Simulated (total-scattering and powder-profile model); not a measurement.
# From a cluster to a crystal: scattering by K₂LiAlH₆

K₂LiAlH₆ in the trigonal space group R3̄m, a = 5.548 Å and c = 27.044 Å (computed by DFT). The scattering of X-rays by spheres cut from this crystal, 1, 1.6 and 3 nm across, was summed over all pairs of atoms (Debye's formula). The particles keep the crystal's positions; real surfaces would relax.

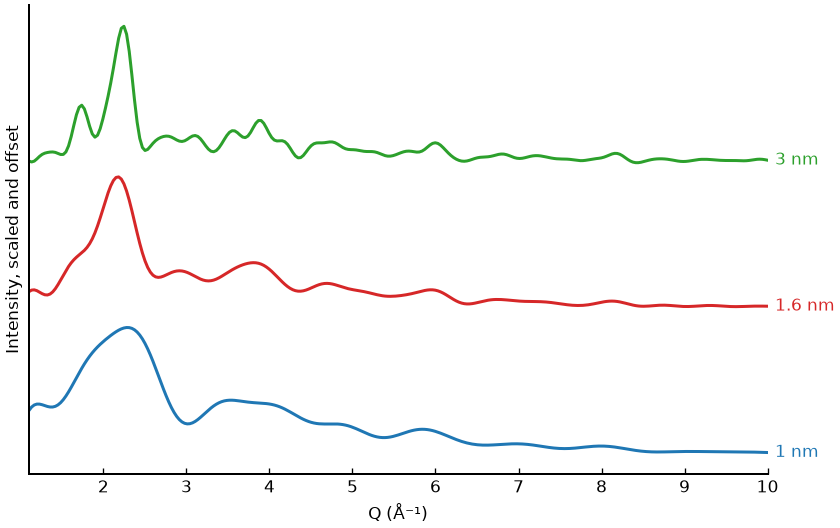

The strongest peak of the largest particle stands at 2.25 Å⁻¹. Its width at half height, counted from the valleys beside it, shrinks from 0.93 Å⁻¹ at 1 nm to 0.27 Å⁻¹ at 3 nm. A sphere of diameter D gives peaks about 7/D wide, 0.23 Å⁻¹ for 3 nm. The smallest particle has only 51 atoms, the largest 1166. With so few, the lines of the crystal become broad humps. The run says nothing on whether this crystal structure is the stable one.
